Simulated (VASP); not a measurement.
# CuSe2O5: structure and properties in VASP

What structure and properties does PBEsol give CuSe2O5, and how near are they to the measured ones? The steps: relaxing cell and atoms (PBEsol), single point with fields (PBEsol), band structure (PBEsol), density of states (PBEsol), volume scan with PBEsol and fit for PBEsol. The start is a cell from a database of measured crystal structures.

Method: PBEsol, no spin polarisation; plane waves and PAW (Cu, Se, O), in VASP 6.6.1.

Experimental background.

“Electronic structure and magnetic properties of the spin-1/2 Heisenberg system CuSe2O5” (2009, arxiv:0907.4874) reports for CuSe2O5, monoclinic C2/c, by powder X-ray diffraction (crystals grown by chemical vapour transport with TeCl4): lattice constant a (a, monoclinic cell) 12.272 Å; lattice constant b (b, monoclinic cell) 4.856 Å; lattice constant c (c, monoclinic cell, along the chains) 7.975 Å.

This is a report of a sequence of runs, with most program output left out.

## 1. The structure

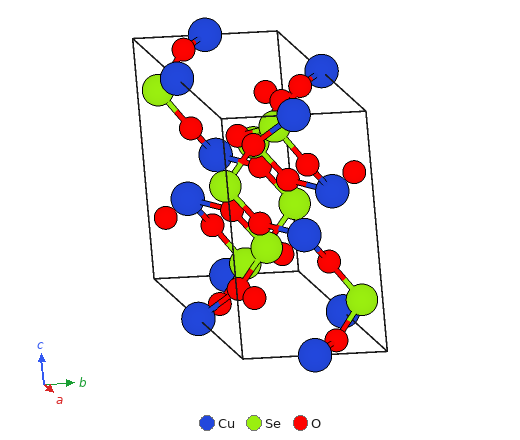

The starting structure, seen slightly off an axis (copper blue, selenium green, oxygen red). This picture shows the conventional cell, with its axes. Bonds to atoms that aren't drawn are left out. Some periodic images of atoms are drawn too.

Structure file:

```cif
data_structure
_symmetry_space_group_name_H-M 'P 1'
_symmetry_Int_Tables_number 1
_cell_length_a 6.6549
_cell_length_b 6.6549
_cell_length_c 7.9917
_cell_angle_alpha 110.360
_cell_angle_beta 110.360
_cell_angle_gamma 42.924
_cell_volume 223.56
loop_
_atom_site_label
_atom_site_type_symbol
_atom_site_fract_x
_atom_site_fract_y
_atom_site_fract_z
_atom_site_occupancy
Cu1 Cu 0.50000 0.50000 0.50000 1
Cu2 Cu 0.50000 0.50000 0.00000 1
Se3 Se 0.07540 0.20440 0.82983 1
Se4 Se 0.79560 0.92460 0.67017 1
Se5 Se 0.92460 0.79560 0.17017 1
Se6 Se 0.20440 0.07540 0.32983 1
O7 O 0.11800 0.88200 0.75000 1
O8 O 0.88200 0.11800 0.25000 1
O9 O 0.85030 0.40090 0.65930 1
O10 O 0.59910 0.14970 0.84070 1
O11 O 0.14970 0.59910 0.34070 1
O12 O 0.40090 0.85030 0.15930 1
O13 O 0.85370 0.39870 0.98740 1
O14 O 0.60130 0.14630 0.51260 1
O15 O 0.14630 0.60130 0.01260 1
O16 O 0.39870 0.85370 0.48740 1
```

## 2. Relaxing cell and atoms (PBEsol)

Properties are meant for the cell that this level of theory prefers, so cell and atoms are relaxed first (ISIF = 3) until forces and stress are small; EDIFFG sets the threshold. PBEsol restores the gradient expansion of exchange and is tuned for the cells of solids.

The input, INCAR:

```
SYSTEM = CuSe2O5
PREC = Accurate
ENCUT = 520
EDIFF = 1E-06
NELM = 100
ISMEAR = 0
SIGMA = 0.05
LREAL = .FALSE.
ALGO = Normal
GGA = PS
NBANDS = 69
LASPH = .TRUE.
LORBIT = 11
LWAVE = .FALSE.
LCHARG = .FALSE.
KPAR = 8
IBRION = 2
NSW = 60
ISIF = 3
EDIFFG = -0.01
```

The input, POSCAR:

```
CuSe2O5
1.0
    6.1934500000     -2.4349500000      0.0000000000
    6.1934500000      2.4349500000      0.0000000000
   -2.9876642322      0.0000000000      7.4122284993
Cu Se O
2 4 10
Direct
    0.5000000000      0.5000000000      0.5000000000
    0.5000000000      0.5000000000      0.0000000000
    0.0754000000      0.2044000000      0.8298300000
    0.7956000000      0.9246000000      0.6701700000
    0.9246000000      0.7956000000      0.1701700000
    0.2044000000      0.0754000000      0.3298300000
    0.1180000000      0.8820000000      0.7500000000
    0.8820000000      0.1180000000      0.2500000000
    0.8503000000      0.4009000000      0.6593000000
    0.5991000000      0.1497000000      0.8407000000
    0.1497000000      0.5991000000      0.3407000000
    0.4009000000      0.8503000000      0.1593000000
    0.8537000000      0.3987000000      0.9874000000
    0.6013000000      0.1463000000      0.5126000000
    0.1463000000      0.6013000000      0.0126000000
    0.3987000000      0.8537000000      0.4874000000
```

The input, KPOINTS:

```
Automatic mesh
0
Gamma
5 5 3
0 0 0
```

Potentials, in the order of the species: Cu, Se and O (PBE family, release 64).

Launch:

```console
mpirun -np 8 vasp_std
```

The job ended after 45 min (8 MPI ranks of AMD EPYC 7R43, shared host; peak memory 4.7 GiB).

This run has no spin polarisation, although Cu can carry a moment. This mesh shows a gap, but another run on the same cell finds none, so it misses the points where the bands meet. The PAW data sets were made with PBE, which is usual practice but a small mismatch for other functionals. The run keeps the 4 symmetry operations of its start, so it cannot find a distortion of lower symmetry.

Relaxation path (22 of 57):

| step | energy less that of the first step (eV) | largest force (eV/Å) | pressure (GPa) | volume (Å³) |
| --- | --- | --- | --- | --- |
| 1 | 0.0000 | 1.0002 | 2.78 | 223.56 |
| 4 | -0.0998 | 0.4383 | -0.50 | 225.68 |
| 6 | -0.1415 | 0.1277 | -0.08 | 224.74 |
| 9 | -0.1540 | 0.2047 | 0.17 | 224.26 |
| 12 | -0.1704 | 0.0980 | 0.06 | 224.02 |
| 14 | -0.1757 | 0.1719 | -0.10 | 224.16 |
| 17 | -0.1860 | 0.2269 | -1.01 | 223.93 |
| 20 | -0.1984 | 0.0995 | -0.16 | 221.54 |
| 22 | -0.1994 | 0.0801 | -0.10 | 221.27 |
| 25 | -0.2017 | 0.0317 | 0.03 | 220.58 |
| 28 | -0.2029 | 0.0456 | 0.24 | 220.54 |
| 30 | -0.2030 | 0.0714 | 0.33 | 220.56 |
| 33 | -0.2042 | 0.0299 | 0.17 | 220.92 |
| 36 | -0.2046 | 0.0378 | 0.02 | 221.28 |
| 38 | -0.2052 | 0.0498 | -0.12 | 221.71 |
| 41 | -0.2057 | 0.0268 | 0.03 | 221.72 |
| 44 | -0.2057 | 0.0268 | 0.07 | 221.72 |
| 46 | -0.2058 | 0.0173 | 0.02 | 221.81 |
| 49 | -0.2058 | 0.0190 | -0.01 | 221.82 |
| 52 | -0.2059 | 0.0152 | -0.07 | 221.92 |
| 54 | -0.2060 | 0.0120 | -0.04 | 221.85 |
| 57 | -0.2060 | 0.0090 | -0.01 | 221.83 |

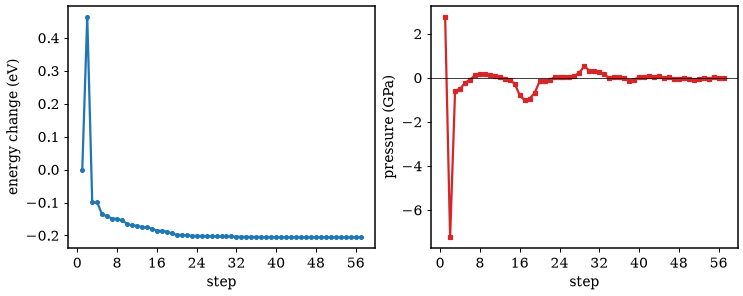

Energy and pressure along the relaxation.

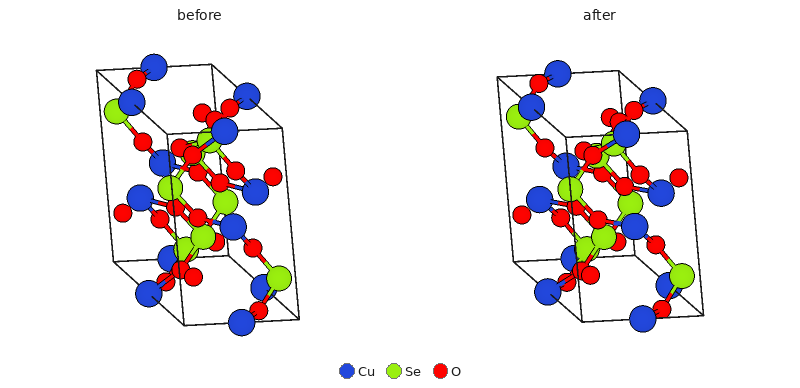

The structure before and after the relaxation, drawn at the same scale. Bonds to atoms that aren't drawn are left out.

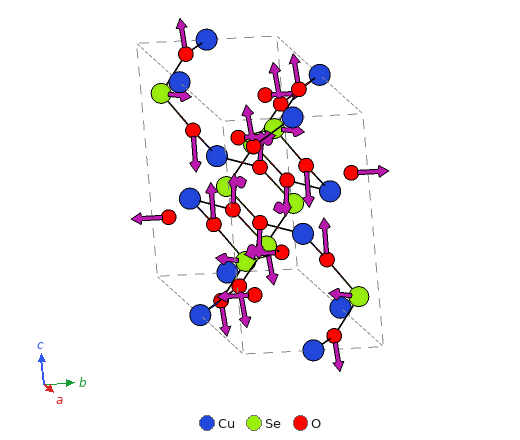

Displacements in the relaxation, exaggerated, measured against the changing cell; the longest in the cell stands for 0.09 Å. Bonds to atoms that aren't drawn are left out. Some periodic images of atoms are drawn too.

| cell as run | before | after | change |
| --- | --- | --- | --- |
| a (Å) | 6.655 | 6.541 | -1.7 % |
| b (Å) | 6.655 | 6.541 | -1.7 % |
| c (Å) | 7.992 | 7.711 | -3.5 % |
| α (°) | 110.36 | 109.62 | -0.7 % |
| β (°) | 110.36 | 109.62 | -0.7 % |
| γ (°) | 42.92 | 46.23 | +7.7 % |
| volume (Å³/atom) | 13.97 | 13.86 | -0.8 % |

The atoms that moved most (Å, as changes of fractional coordinates times the final cell):

| atom | dx | dy | dz | length |
| --- | --- | --- | --- | --- |
| O12 | 0.049 | 0.005 | -0.080 | 0.094 |
| O9 | 0.049 | -0.005 | -0.080 | 0.094 |
| O11 | -0.049 | 0.005 | 0.080 | 0.094 |
| O10 | -0.049 | -0.005 | 0.080 | 0.094 |
| O8 | 0.000 | -0.080 | 0.000 | 0.080 |
| O7 | 0.000 | 0.080 | 0.000 | 0.080 |
| O15 | 0.020 | 0.008 | -0.071 | 0.074 |
| O16 | -0.020 | 0.008 | 0.071 | 0.074 |

The relaxed structure:

```
Cu Se O
1.0
     6.01598   -2.56808    0.03603
     6.01598    2.56808    0.03603
    -2.85847    0.00000    7.16204
Cu Se O
2 4 10
Direct
  0.50000 0.50000 0.50000
  0.50000 0.50000 0.00000
  0.06930 0.21725 0.82974
  0.78275 0.93070 0.67026
  0.93070 0.78275 0.17026
  0.21725 0.06930 0.32974
  0.10235 0.89765 0.75000
  0.89765 0.10235 0.25000
  0.85261 0.40134 0.64809
  0.59866 0.14739 0.85191
  0.14739 0.59866 0.35191
  0.40134 0.85261 0.14809
  0.85590 0.39794 0.99735
  0.60206 0.14410 0.50265
  0.14410 0.60206 0.00265
  0.39794 0.85590 0.49735
```

Numbers from this step:

```yaml
electrons: 106
bands: 69
irreducible_k_points: 24
symmetry_operations: 4
free_energy_toten: -87.5832 eV
energy_at_zero_smearing: -87.5826 eV
fermi_energy: 3.006 eV
pressure: -0.006100 GPa
scf_cycles_over_all_ionic_steps: 363
```

It ends with a largest force of 0.009 eV/Å and a pressure of -0.01 GPa. The volume lies -0.8 % from that of the database's start, which holds the thermal and zero-point expansion of its experiment.

## 3. Single point with fields (PBEsol)

The relaxed cell gets a fresh self-consistent run, on a basis set for its own volume, to fix the density and to check the remaining stress.

Edit INCAR of step 2 so:

```diff
@@ -14,7 +14,5 @@
 LWAVE = .FALSE.
-LCHARG = .FALSE.
-KPAR = 8
-IBRION = 2
-NSW = 60
-ISIF = 3
-EDIFFG = -0.01
+LCHARG = .TRUE.
+ISIF = 2
+LELF = .TRUE.
+LVHAR = .TRUE.
```

The input, POSCAR:

```
CuSe2O5
1.0
    6.0159793348     -2.5680774694      0.0360257810
    6.0159793348      2.5680774694      0.0360257810
   -2.8584668062      0.0000000000      7.1620391717
Cu Se O
2 4 10
Direct
    0.5000000000      0.5000000000      0.5000000000
    0.5000000000      0.5000000000      0.0000000000
    0.0692998416      0.2172484542      0.8297379074
    0.7827515458      0.9307001584      0.6702620926
    0.9307001584      0.7827515458      0.1702620926
    0.2172484542      0.0692998416      0.3297379074
    0.1023452737      0.8976547263      0.7500000000
    0.8976547263      0.1023452737      0.2500000000
    0.8526095681      0.4013378200      0.6480874305
    0.5986621800      0.1473904319      0.8519125695
    0.1473904319      0.5986621800      0.3519125695
    0.4013378200      0.8526095681      0.1480874305
    0.8558951894      0.3979373681      0.9973505258
    0.6020626319      0.1441048106      0.5026494742
    0.1441048106      0.6020626319      0.0026494742
    0.3979373681      0.8558951894      0.4973505258
```

KPOINTS is that of step 2.

Launch:

```console
mpirun -np 8 vasp_std
```

It took 2.4 min on 8 MPI ranks; peak memory 1.5 GiB.

Numbers from this step:

- SCF cycles: 17
- bands: 72
- free energy (TOTEN): -87.5867 eV
- energy at zero smearing: -87.5862 eV
- pressure: 0.07065 GPa

Valence electrons inside each PAW sphere by angular momentum. Sphere charges, by row:

| atom | s (e) | p (e) | d (e) | tot (e) |
| --- | --- | --- | --- | --- |
| Cu1 | 0.347 | 0.371 | 9.151 | 9.869 |
| Cu2 | 0.347 | 0.371 | 9.151 | 9.869 |
| Se3 | 1.516 | 1.954 | 0.342 | 3.812 |
| Se4 | 1.516 | 1.954 | 0.342 | 3.812 |
| Se5 | 1.516 | 1.954 | 0.342 | 3.812 |
| Se6 | 1.516 | 1.954 | 0.342 | 3.812 |
| O7 | 1.592 | 3.394 | 0 | 4.985 |
| O8 | 1.592 | 3.394 | 0 | 4.985 |
| O9 | 1.58 | 3.423 | 0 | 5.003 |
| O10 | 1.58 | 3.423 | 0 | 5.003 |
| O11 | 1.58 | 3.423 | 0 | 5.003 |
| O12 | 1.58 | 3.423 | 0 | 5.003 |
| O13 | 1.58 | 3.42 | 0 | 4.999 |
| O14 | 1.58 | 3.42 | 0 | 4.999 |
| O15 | 1.58 | 3.42 | 0 | 4.999 |
| O16 | 1.58 | 3.42 | 0 | 4.999 |

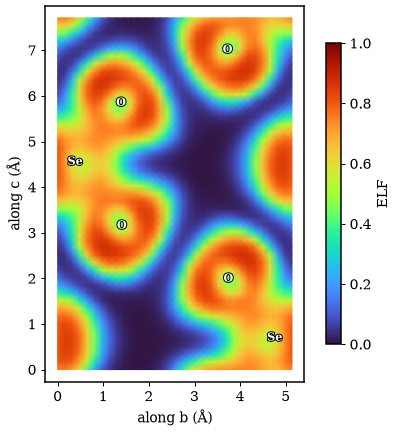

ELF in the bc plane of the conventional cell at fractional x = 0.127, with atoms of Se and O within 0.2 Å of it. It is the smooth field of the valence electrons, not physical close to the nuclei. The map starts off the cell's origin, so that atoms lie inside it.

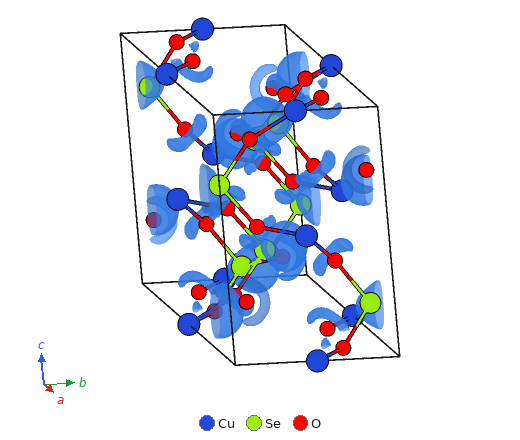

Surface of ELF = 0.85. Bonds to atoms that aren't drawn are left out.

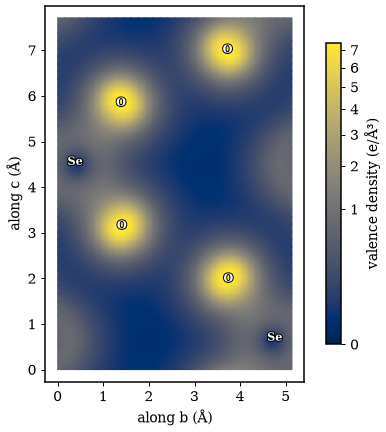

Valence density in the bc plane of the conventional cell at fractional x = 0.127, with atoms of Se and O within 0.2 Å of it. It is the smooth field of the valence electrons, not physical close to the nuclei. The map starts off the cell's origin, so that atoms lie inside it. The colour scale is stretched toward low values.

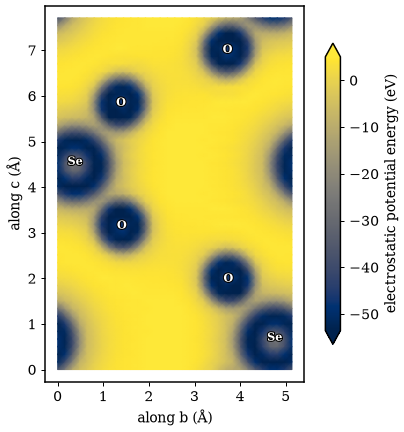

Electrostatic potential energy in the bc plane of the conventional cell at fractional x = 0.127, with atoms of Se and O within 0.2 Å of it. With pseudopotentials it is smooth inside the atoms' cores, unlike the true potential. The map starts off the cell's origin, so that atoms lie inside it.

In this run the pressure is 0.07 GPa, small enough to go on.

## 4. Band structure (PBEsol)

Levels along the symmetry lines show where the bands peak and cross; KPOINTS_OPT computes them in the converged potential.

The input, INCAR:

```
SYSTEM = CuSe2O5
PREC = Accurate
ENCUT = 520
EDIFF = 1E-06
NELM = 100
ISMEAR = 0
SIGMA = 0.05
LREAL = .FALSE.
ALGO = Normal
GGA = PS
NBANDS = 89
LASPH = .TRUE.
LORBIT = 11
LWAVE = .FALSE.
LCHARG = .FALSE.
KPAR = 8
```

POSCAR is that of step 3.

KPOINTS is that of step 3.

The input, KPOINTS_OPT:

```
Line mode
12
Line-mode
Reciprocal
  0.00000000   0.00000000   0.00000000 GAMMA
  0.50000000   0.50000000   1.00000000 Y

  0.50000000   0.50000000   1.00000000 Y
 -0.77214927  -0.77214927   2.32936548 F

 -0.77214927  -0.77214927   2.32936548 F
  0.50000000   0.50000000   0.50000000 L

  0.50000000   0.50000000   0.50000000 L
  0.33250427   0.66749573   0.50000000 I

 -0.33250427   0.33250427  -0.50000000 I1
  0.00000000   0.00000000  -0.50000000 Z

  0.00000000   0.00000000  -0.50000000 Z
  1.77214927   1.77214927  -1.32936548 F1

  0.50000000   0.50000000   1.00000000 Y
  0.49041079   0.50958921   1.00000000 X1

 -0.49041079   0.49041079   0.00000000 X
  0.00000000   0.00000000   0.00000000 GAMMA

  0.00000000   0.00000000   0.00000000 GAMMA
  0.00000000   0.50000000   0.50000000 N

  0.00000000   0.50000000   0.00000000 M
  0.00000000   0.00000000   0.00000000 GAMMA
```

Launch:

```console
mpirun -np 8 vasp_std
```

Wall time 9 min (8 MPI ranks); peak memory 5.9 GiB; 71 min of CPU time.

The k-mesh is coarse for a metal. Spin-orbit coupling is off here; it would split degenerate levels. The path was typed for another setting of this lattice: F, F1, I, I1, L, N, X, X1 and Y lie outside the first zone, so these labels don't mark the standard points and true extrema may be missed. Oxides and halides of Cu are often magnetic insulators, and a metal at this level, without U or exact exchange, may be an artefact.

Numbers from this step:

- bands: 89
- pressure: 0.07170 GPa
- metallic: yes

The electronic bands at the labelled points (eV, zero at the Fermi level; # counts the bands kept):

| point | #36 | #37 | #38 | #39 | #40 | #41 | #42 | #43 |
| --- | --- | --- | --- | --- | --- | --- | --- | --- |
| Γ | -1.45 | -1.25 | -1.13 | -0.33 | 0.08 | 2.11 | 3.09 | 3.53 |
| Y | -1.29 | -1.22 | -1.07 | -0.25 | 0.50 | 2.19 | 2.40 | 3.59 |
| F | -1.39 | -1.37 | -1.15 | -0.20 | 0.25 | 2.38 | 2.62 | 3.26 |
| L | -1.39 | -1.32 | -1.32 | 0.12 | 0.12 | 2.34 | 2.34 | 3.48 |
| I | -1.43 | -1.24 | -1.24 | 0.04 | 0.04 | 2.39 | 2.39 | 3.88 |
| jump to I1 | -1.43 | -1.24 | -1.24 | 0.04 | 0.04 | 2.39 | 2.39 | 3.88 |
| Z | -1.42 | -1.27 | -1.27 | -0.05 | -0.05 | 2.64 | 2.64 | 3.42 |
| F1 | -1.39 | -1.37 | -1.15 | -0.20 | 0.25 | 2.38 | 2.62 | 3.26 |
| jump to Y | -1.29 | -1.22 | -1.07 | -0.25 | 0.50 | 2.19 | 2.40 | 3.59 |
| X1 | -1.29 | -1.22 | -1.07 | -0.25 | 0.50 | 2.19 | 2.40 | 3.59 |
| jump to X | -1.29 | -1.22 | -1.07 | -0.25 | 0.50 | 2.19 | 2.40 | 3.59 |
| Γ | -1.45 | -1.25 | -1.13 | -0.33 | 0.08 | 2.11 | 3.09 | 3.53 |
| N | -1.40 | -1.21 | -1.17 | -0.15 | 0.07 | 2.30 | 2.65 | 3.88 |
| jump to M | -1.44 | -1.35 | -1.03 | -0.41 | 0.43 | 2.10 | 2.63 | 3.56 |
| Γ | -1.45 | -1.25 | -1.13 | -0.33 | 0.08 | 2.11 | 3.09 | 3.53 |

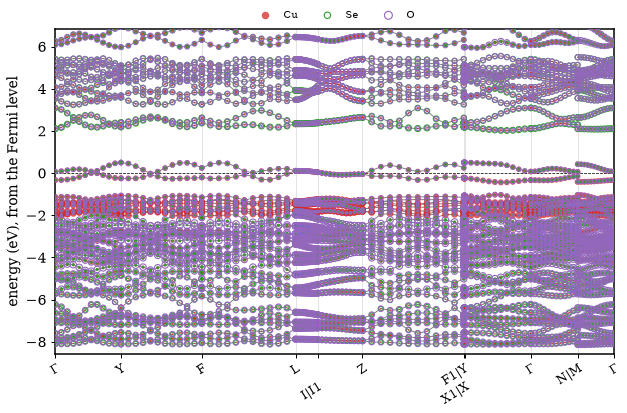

Electronic bands along the path; dots are coloured as in the legend, and their area grows with the weight.

There is no gap at this level.

## 5. Density of states (PBEsol)

A density of states needs more k-points than a total energy; ISMEAR = -5 takes tetrahedra, and LORBIT projects the states on the PAW spheres. The mesh is finer than in the run before.

Edit INCAR of step 4 so:

```diff
@@ -5,3 +5,3 @@
 NELM = 100
-ISMEAR = 0
+ISMEAR = -5
 SIGMA = 0.05
@@ -16 +16,2 @@
 KPAR = 8
+NEDOS = 2001
```

POSCAR is that of step 4.

The input, KPOINTS:

```
Automatic mesh
0
Gamma
7 7 5
0 0 0
```

Launch:

```console
mpirun -np 8 vasp_std
```

Elapsed: 5.1 min, on 8 MPI ranks; peak memory 8.8 GiB.

With tetrahedra the forces and stress of a metal are not exact derivatives of the energy.

Numbers from this step:

```
irreducible k-points   : 72
free energy (TOTEN)    : -87.5750 eV
Fermi energy           : 3.020 eV
pressure               : 0.08201 GPa
DOS at the Fermi level : 0.8865 states/eV/cell
```

The density of states has structure finer than the step of the table below, so its rows give means over 1 eV, whole bins alone (the curve runs from -12.0 to 4.24 eV). Peaks (eV: height): total -7.1: 19.4, -3.3: 23.1, -1.8: 19.6, -1.5: 32.2; O p -7.1: 8.39, -3.3: 12.1, -2.8: 10.3, -2.5: 10.0; Cu d -3.3: 3.84, -1.8: 14.0, -1.5: 22.3, -0.3: 3.73; Se p -8.0: 2.90, -7.1: 3.83, -6.9: 2.92, 2.2: 3.34; O s -11.7: 1.67, -11.4: 1.59, -7.1: 0.725, 2.2: 0.547.

States under -12.0 eV and over 4.2 eV are left out. Density of states against energy, zero at the Fermi level; means over each step; 7 of 8 lines; values in states/eV/cell:

| energy (eV) | total | O p | Cu d | Se p | O s | Se s | Cu p |
| --- | --- | --- | --- | --- | --- | --- | --- |
| -11 | 1.90 | 0.244 | 0.00678 | 0.0255 | 0.493 | 0.765 | 0.0267 |
| -10 | 0 | 0 | 0 | 0 | 0 | 0 | 0 |
| -9 | 0 | 0 | 0 | 0 | 0 | 0 | 0 |
| -8 | 6.07 | 2.62 | 0.204 | 1.43 | 0.166 | 0.0627 | 0.0546 |
| -7 | 9.11 | 3.84 | 0.486 | 1.82 | 0.324 | 0.0320 | 0.156 |
| -6 | 4.62 | 1.80 | 0.117 | 0.853 | 0.137 | 0.0688 | 0.0258 |
| -5 | 6.96 | 3.11 | 0.341 | 0.925 | 0.111 | 0.0892 | 0.0545 |
| -4 | 11.7 | 5.67 | 1.79 | 0.414 | 0.110 | 0.165 | 0.124 |
| -3 | 16.3 | 8.72 | 2.71 | 0.494 | 0.109 | 0.181 | 0.109 |
| -2 | 13.2 | 4.29 | 6.38 | 0.355 | 0.0554 | 0.148 | 0.0670 |
| -1 | 7.94 | 1.97 | 5.03 | 0.0434 | 0.0115 | 0.0212 | 0.00433 |
| 0 | 3.99 | 1.07 | 2.06 | 0.232 | 0.0851 | 0.0211 | 0.00693 |
| 1 | 0.00660 | 0.00223 | 0.00314 | 3.7e-4 | 8.3e-5 | 3.4e-5 | 0 |
| 2 | 2.39 | 0.393 | 0.0327 | 0.907 | 0.156 | 0.0110 | 0.0232 |
| 3 | 2.51 | 0.512 | 0.0232 | 0.759 | 0.151 | 0.0622 | 0.0267 |

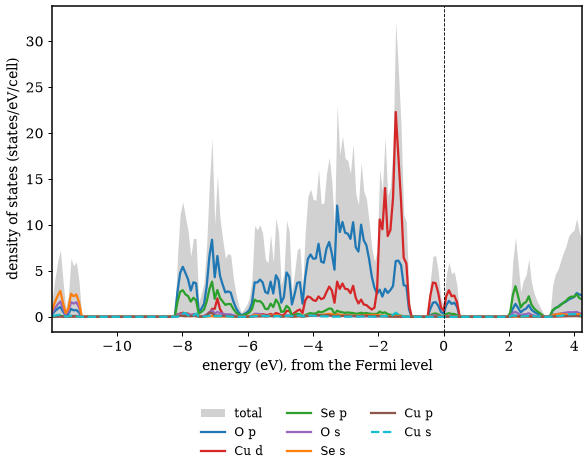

Density of states, plotted against energy.

The finer mesh and the other smearing move the Fermi level by +0.01 eV from the 5×5×3 run, a small shift, which tests the Fermi level alone. Of the states within 0.3 eV of the Fermi level, the largest shares in the PAW spheres are Cu d 51 %, O p 27 % and Se p 6 %. The rest lies in smaller channels or between the spheres.

(Continued in part 2 of 2.)

[Lines on the potential files, build, host, timing and source positions are cut from VASP's logs without a mark.]

[Logs are printed without paths, hosts, clocks, repeated set-up lines and the standing remarks that a program may print on its own settings, such as how far it seeks lower states.]

[Hosts, paths, dates, database ids (printed as entryN), source tags and the programs' standing remarks are cut or masked in the printed files.]

[A measured line is paired with the nearest computed mode of its activity, which favours agreement.]

[In band tables of VASP the shares of atoms and orbitals are scaled to a sum of 1 inside the atoms' spheres.]
